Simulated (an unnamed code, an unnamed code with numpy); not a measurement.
# C (Diamond): strain of the first free axis against imposed strain, fitted and tested on a withheld row

System: C (Diamond), 2 C in the cell. From the study “C (Diamond) under biaxial strain, [111] free”.

Method: DFT r2SCAN, scalar-relativistic, plane waves, PAW; PAW set soft_1 (unnamed code). Settings shared by all rows: cutoff 500 eV, 8×8×8 k-mesh. Under compression the gap changes by +19 meV for each per cent of compression (line through 5 points, worst residual 5 meV). Under tension the gap changes by -53 meV for each per cent of tension (line through 5 points, worst residual 1 meV). The strain splits the valence top: the next level lies 33 meV below it at -1 % and 10 meV below it at +1 %. Without spin–orbit coupling, spacings that are not well above its splitting, and the hole masses, are not those of the real crystal. Semilocal functionals usually give gaps that are too small, and light masses that are too light along with them.

In-plane strain imposed, axis [111] free.

The table, with one value held back:

```csv
imposed strain,strain of the first free axis
-0.02,0.00202
-0.015,0.00150
-0.01,0.00099
-0.005,0.00050
0,0.00000
0.005,-0.00048
0.01,-0.00095
0.015,-0.00142
0.02,?
```

Q: What strain of the first free axis should the row at imposed strain = 0.02 hold? Fit a suitable law to the other rows.

**Law.** Within linear elasticity a free axis answers in proportion to the imposed strain x; a constant takes up the residual stress of the start and a quadratic term the anharmonic part. In symbols, η = c0 + c1 x + c2 x².

**Fit.** Least squares on 8 rows gives c0 = 3.0952e-6, c1 = -0.0973333 and c2 = 0.171429.

```csv
imposed strain,computed,fit,computed − fit
-0.02,0.00202,0.002018,0.000002
-0.015,0.00150,0.001502,-0.000002
-0.01,0.00099,0.000994,-0.000004
-0.005,0.00050,0.000494,0.000006
0,0.00000,0.000003,-0.000003
0.005,-0.00048,-0.000479,-0.000001
0.01,-0.00095,-0.000953,0.000003
0.015,-0.00142,-0.001418,-0.000002
```

The ratio is c1 = -0.0973.

**Prediction.** At imposed strain = 0.02 the law predicts -0.001875. The computed value is -0.00187, within one unit of its last digit of the prediction. The row lies beyond the fitted rows, so this is an extrapolation. The miss is of the size of the rounding of the printed values.

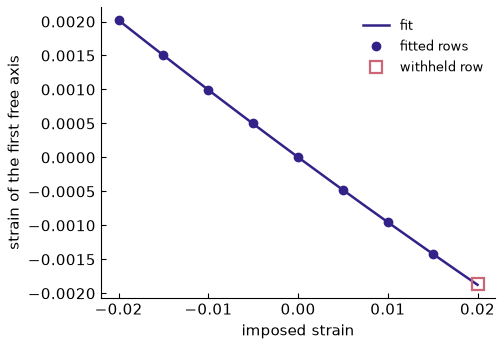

The rows, the fitted law and the withheld row.

Wall times in the study that this comes from, which may hold more runs than are used here (unnamed code, r2SCAN, C, 2 atoms, k-mesh 8×8×8, cutoff 500 eV), all on 4 threads of Intel Xeon at 2.70GHz, shared host:

| run | dense mesh | runs | wall time |
| --- | --- | --- | --- |
| SCF | – | 2 | 0.6 to 1.1 s each |
| cell relaxation | – | 2 | 1.2 to 1.8 s each |
| SCF, dense-mesh levels and bands, from a saved state | 16×16×16 | 1 | 1.2 s |
| SCF and states at listed k-points, from a saved state | – | 21 | 0.74 to 2.8 s each |
| relaxation of atoms | – | 18 | 2.3 to 4.6 s each |
| SCF, dense-mesh levels and bands, from a saved state | 12×12×12 | 8 | 1.2 to 1.7 s each |

Each time is that of one step. Some steps read the files of earlier runs, which need not all be listed here.

[Launcher and loader lines and one remark on files are left out of these logs.]

[Logs are printed without paths, hosts, clocks, repeated set-up lines and the standing remarks that a program may print on its own settings, such as how far it seeks lower states.]

[Hosts, paths, dates, database ids (printed as entryN), source tags and the programs' standing remarks are cut or masked in the printed files.]
